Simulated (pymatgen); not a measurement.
# X-ray powder lines of Ba₂CaCu₂HgO₆

Ba₂CaCu₂HgO₆ in the tetragonal space group P4/mmm, a = 3.905 Å and c = 13.059 Å (computed by DFT). This is a computed pattern, not a measured one: kinematic X-ray intensities for Cu Kα radiation (1.5418 Å) from 5° to 65°, with B factors of 0.4 to 0.8 Å² and neutral spherical atoms. Lines under 0.5 % of the strongest are left out.

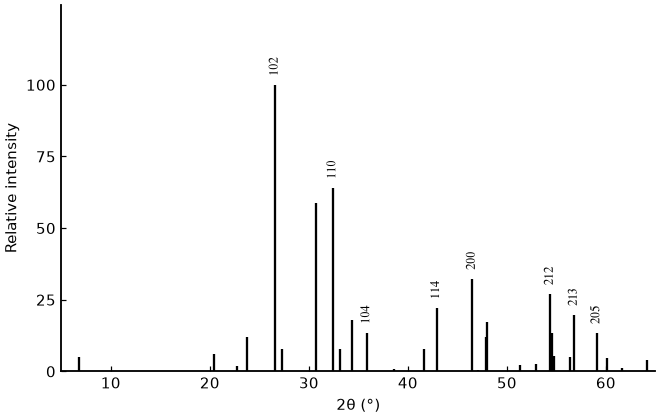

The highest line, (102), stands at 2θ = 26.60° (d = 3.351 Å). The next strongest, (110) at 32.42°, reaches 64 % of it. The first line, (001) at 6.77°, comes from the widest-spaced planes that reflect noticeably, 13.059 Å apart. The lines (001), (003), (004) and (005) are orders of reflection by the same planes, stacked along the long c axis. (106) and (115) lie only 0.10° apart near 47.8°, so a laboratory diffractometer would show them as one peak.

The run (pymatgen, X-ray powder pattern, Ba2CaCu2HgO6) took 1.7 s on 1 thread of Arm Neoverse V2, shared host.
